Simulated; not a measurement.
# The self-interstitial Al_i (6-fold void) in AlN (P6_3mc) at charge +3, part 2 of 2

How does the lattice of AlN (P6_3mc) respond to Al_i (6-fold void) at charge +3, and which states lie at the filling edge? The model is a cell of 72 host atoms with 1 Al put in.

Plane-wave PAW DFT, r2SCAN; relaxation and single points of a defect supercell at fixed charge in a uniform background.

So far: Set-up; Geometry, r2SCAN.

## (3) Single point

Level of this step: plane-wave PAW DFT, r2SCAN; single point of a charged defect supercell on the structure relaxed with r2SCAN.

Defect states can disperse in a cell of this size, so the energy is taken again at a 2×2×2 shifted mesh, on the relaxed structure. This run also reports how far each state near the gap is spread.

The sampling is now a 2×2×2 shifted mesh.

File qp3.point/input.yaml:

```yaml
crystal:
  checkpoint: "../qp3.relax.run"
  host: checkpoint
total_charge: 3
basis:
  ecutwfc: 500
  xc_grid: 2
hamiltonian:
  xc: r2scan
kpoints:
  mp_grid: { grid: [2, 2, 2], shift: [0.5, 0.5, 0.5] }
scf:
  occupations: { method: fermi_dirac, width: 0.01 }
  max_iter: 60
output:
  forces: true
  eigenvalues: true
  charged_corrections:
    epsilon: [4.48, 4.48, 4.71]
    static_epsilon: [8.13, 8.13, 9.66]
    defect_position: [0.768304, 0.717485, 0.095]
  eigenstates: { localisation: true }
  populations: true
  band_densities: [{ bands: [v1, v1] }, { bands: [c1, c1] }]
  write_density: true
  write_potential: true
  volumetric_format: npy
checkpoint:
  read: "../qp3.relax.run"
  write: "../qp3.point.run"
  compress: false
  write_wavefunctions: false
  write_every: 100000
```

Run with:

```console
$ dft run input.yaml --threads 4 --pin off --max-ram 7536MiB --backend cpu --events-out ev --progress --plain --runs-dir out
```

Numbers of over 12 decimals in the logs are rounded to 6 here.

Log:

```text
[...]
crystal.checkpoint: the structure is that of <dir>, a `relax` run, at its step 9: its result, under r2scan at a charge of 3 e; 73 atoms read, 0 with a starting moment; crystal.structure_sha256 for this input is
[...]
Crystal: 73 atoms, lattice volume = 749.039 Å³
Basis set: ecut = 500 eV, 18913 PW (Γ), exchange–correlation on 144×144×150 points (8 copies of the dense FFT grid, shifted against one another)
Bands: 217, of which v1, the nominal top of the filled ones, is band 144 counted from 1 (143 counted from 0)
Symmetry: 1 space group operations
[...]
k-points: 4 of 8 (time reversal used)
[...]
Stability of the state it starts from, as read at its close in the unpolarized treatment: not read negative (Ritz values of 1 − χ₀K, real part plus size of imaginary part, from 0.95 to 1.6, by its mixing steps under no symmetry)
[...]
SCF iter   6: F=-33989.694956 eV  HF=-33989.694956 eV  |F-HF|=1.38e-8  |Δ(HF+E_count)|=   3.34e-7  Δρ=2.82e-6  dr2=4.15e-8  dr2_τ=4.49e-9  ethr=3.47e-11  ⟨swp⟩=8.8  Hψ=5423  notcnv=0
SCF 1 converged in 6 iterations: F = -33989.694956 eV  dr2 = 4.15e-8
[...]
SCF converged after 6 iterations
Free energy (F): -33989.694956 eV
[...]
Internal energy: -33989.694956 eV  (E = F + TS)
E sigma→0 (E₀):  -33989.694956 eV
Fermi energy:    9.661413 eV
[...]
--- Forces (eV/Å), atoms counted from 1 ---
  atom   1  Al     0.01869826    -0.01417387    -0.01982032
  atom   2  Al    -0.01982347     0.00878999    -0.01958905
  [... 33 atoms left out ...]
  atom  36  N      0.00446474     0.01633645    -0.01359782
  [... 2 atoms left out ...]
  atom  39  N      0.03484290    -0.01666567     0.02035763
  [... 7 atoms left out ...]
  atom  47  N      0.06689731    -0.04042617     0.03096963
  [... 12 atoms left out ...]
  atom  60  N     -0.06670671     0.03746955    -0.00360542
  [... 1 atom left out ...]
  atom  62  Al    -0.04074560     0.01834044    -0.01008692
  [... 2 atoms left out ...]
  atom  65  Al     0.00865802    -0.02202935    -0.02899513
  [... 2 atoms left out ...]
  atom  68  N     -0.01418088    -0.01660522    -0.01391308
  [... 1 atom left out ...]
  atom  70  Al    -0.03900332    -0.00585910    -0.01408291
  atom  71  N      0.03536638    -0.01972790     0.01932738
  [... 1 atom left out ...]
  atom  73  Al    -0.01952066     0.01544010     0.01853952
  max |Σ_I F_I| component: 2.04e-2 eV/Å
[...]
F Makov-Payne    = n/a  (the rows are of the electrons' constant alone; dft place-levels tells what screens the charge)
[...]
--- Band table (eV) ---
[...]
[... further k-points left out ...]
--- Löwdin populations: 73 sites ---
  site symbol       q [e]
     0     Al      1.8207
     1     Al      1.8228
  [... 33 atoms left out ...]
    35      N      6.0122
  [... 2 atoms left out ...]
    38      N      6.0200
  [... 7 atoms left out ...]
    46      N      6.0201
  [... 12 atoms left out ...]
    59      N      6.0114
  [... 1 atom left out ...]
    61     Al      1.8192
  [... 2 atoms left out ...]
    64     Al      1.8153
  [... 2 atoms left out ...]
    67      N      6.0121
  [... 1 atom left out ...]
    69     Al      1.8199
    70      N      6.0202
  [... 1 atom left out ...]
    72     Al      1.9099
  spilling = 0.008942 (of n_electrons = 288.000000)
--- Band densities, each state counted as filled ---
  window                                       electrons  max residual (eV)  cut levels
  bands: [v1, v1]                               2.000000             3.0e-9           0
  bands: [c1, c1]                               2.000000             1.0e-4           0
```

Run time: 77 s. Hardware: 4 threads of Arm Neoverse V1, shared host; peak memory 3.9 GiB.

Reading the cycles: dr2 is the Hartree energy of the density residual (eV), the measure of convergence; HF is the Harris–Foulkes estimate of the energy, which meets the free energy F at convergence.

Under r2SCAN at a 2×2×2 shifted mesh the largest force component on this structure is 0.07 eV/Å.

States next to the filling edge at the first k-point, on the run's own zero (eigenstates.tsv). The participation number counts the atoms that a state is spread over, of 73; bands count from 0.

```
spin  band  energy (eV)  occupation  participation  largest share on  share
both   138        6.584        2.00           32.8               N51   0.06
both   139        6.608        2.00           33.1               N67   0.05
both   140        6.732        2.00           41.1               N40   0.05
both   141        6.801        2.00           33.4               N27   0.07
both   142        6.837        2.00           32.1               N19   0.07
both   143        6.935        2.00           36.1                N7   0.05
both   144       12.549        0.00           21.9              Al73   0.17
both   145       12.848        0.00           51.7              Al41   0.04
both   146       12.938        0.00           57.6              Al57   0.03
both   147       13.137        0.00           61.9              Al65   0.03
both   148       13.233        0.00           52.8              Al33   0.06
```

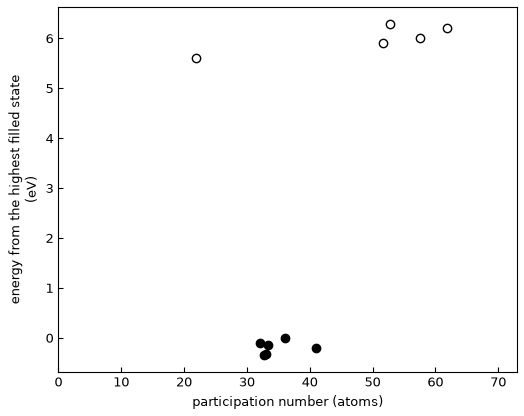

States next to the filling edge at the first k-point: energy against spread. Filled marks are occupied, open marks empty.

Under r2SCAN at the first k-point of a 2×2×2 shifted mesh, the highest filled state is spread over 36 of 73 atoms, and the lowest empty one, 5.61 eV above it, is spread over 22 of 73 atoms.

Valence electrons by atom (Löwdin), nearest atoms first, with the excess over far atoms of the same element, which can also hold differences between inequivalent host sites (the log counts sites from 0):

```
atom  distance from the centre (Å)  electrons  excess
Al73                          0.81      1.910   0.091
 N68                          1.71      6.012  -0.052
 N60                          1.72      6.011  -0.053
 N71                          1.74      6.020  -0.044
Al65                          2.01      1.815  -0.004
Al70                          2.08      1.820   0.001
Al62                          2.09      1.819   0.000
 N36                          2.66      6.012  -0.052
```

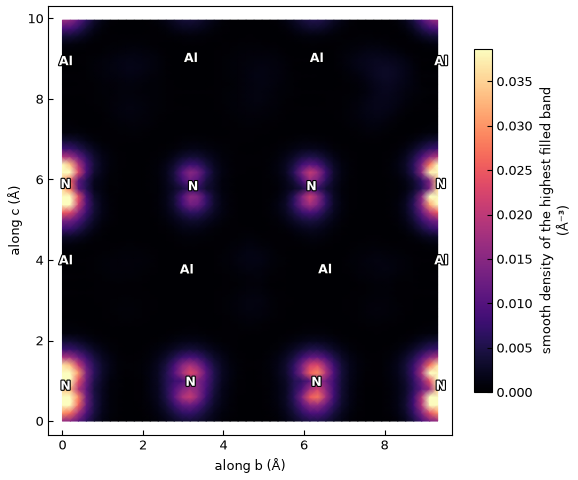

Smooth density of the highest filled band in the bc plane at fractional x = 0.768, through the centre, with atoms of Al and N within 0.45 Å of it.

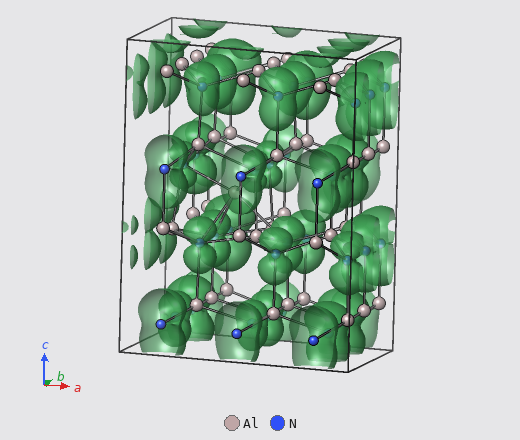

Surface of smooth density of the highest filled band = 0.0053 Å⁻³, which holds about 70 % of the integral of its size.

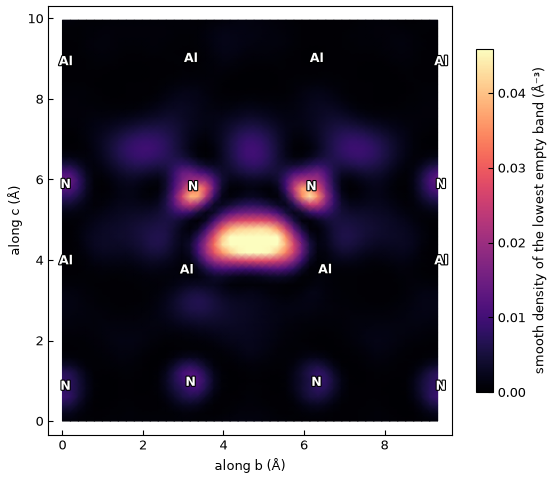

Smooth density of the lowest empty band in the bc plane at fractional x = 0.768, through the centre, with atoms of Al and N within 0.45 Å of it.

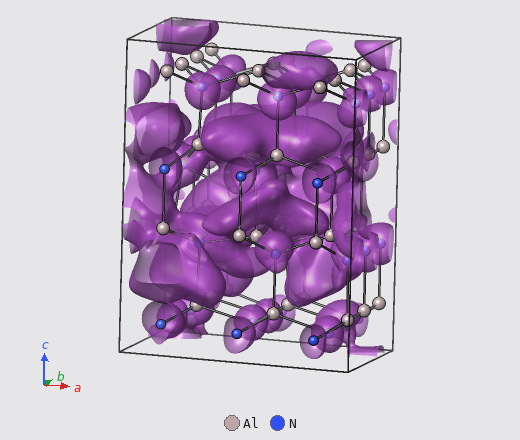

Surface of smooth density of the lowest empty band = 0.0032 Å⁻³, which holds about 70 % of the integral of its size.

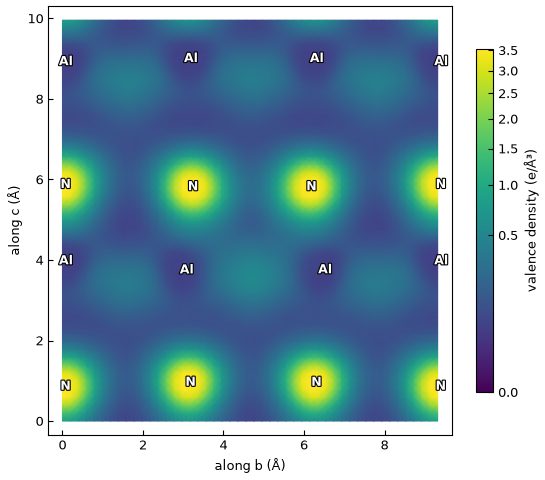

Valence density in the bc plane at fractional x = 0.768, through the centre, with atoms of Al and N within 0.45 Å of it. It is the smooth field of the valence electrons, not physical close to the nuclei. The colour scale is stretched toward low values.

From the caveats of place-levels on the r2SCAN run of this state at a 2×2×2 shifted mesh, each cut to its opening words:

- charge +3: it parts from the run at its places by a charge that spreads by about 2.4 Å along one vector (1.4 Å or more is wide), by its potential at epsilon [4.48, 4.48, [...]
- charge +3: its alignment with the host at atomic sites is doubtful: the mean over the far sites moves by -0.0767 eV from their farther parts to their nearer, more than [...]
- charge +3: the far atoms show a dipole or second moment of the defect's charge, for which the correction takes or leaves out 0.075 eV: further moments aren't read, and [...]
- charge +3: its displacements don't fall off away from the defect: farther atoms stand 0.036 Å off the host's places

## (4) What came out

* charge: +3
* total moment: none, the run has no spin polarisation
* energy gained in the first finished relaxation of this state as set up: 15.55 eV, from the start as set up
* largest displacement from the places given at the start: 0.81 Å
* neighbours of Al73: N 1.89, N 1.89, N 1.89, N 2.30, N 2.30, N 2.31, Al 2.33, Al 2.33, Al 2.33 Å
* highest filled state at the first k-point: spread over 36 of 73 atoms
* lowest empty state at the first k-point: 5.61 eV above it, spread over 22 of 73 atoms

In words: At charge +3 the cell relaxes by 15.55 eV from its start (a figure that depends in part on that start) in its first finished relaxation; after the last one (r2SCAN) atoms stand up to 0.81 Å from the places given at the start; at the first k-point the highest filled state is spread over 36 of 73 atoms and the lowest empty one lies 5.61 eV above it. place-levels (r2SCAN) holds charge +3 at 0 μB, and puts (+3/+2) at 2.97 eV above the valence top, with a gap of 4.88 eV. The energy fell by 15.548 eV from the randomly displaced start; against the sites as typed, Al73 ends farthest off, by 0.81 Å, once the mean shift is taken out. Al73 ends 0.81 Å from where it was put, so the defect's name tells the start alone. Against a neutral run at the same places, place-levels reads the difference in charge as wide (2.43 Å where it is widest against the cell, wide from 1.40 Å); the carrier so read can be that of either run. Limits: r2SCAN makes the gap too small and tends to spread out bound carriers.

[Logs are printed without paths, hosts, clocks, repeated set-up lines and the standing remarks that a program may print on its own settings, such as how far it seeks lower states.]

[Hosts, paths, dates, database ids (printed as entryN), source tags and the programs' standing remarks are cut or masked in the printed files.]

[A defect's name tells the site on which it was built; relaxed atoms can leave that site.]

[For some hosts the program warned that the k-mesh of the response run may be too coarse for force constants and the static dielectric constant; such warnings are not shown here.]
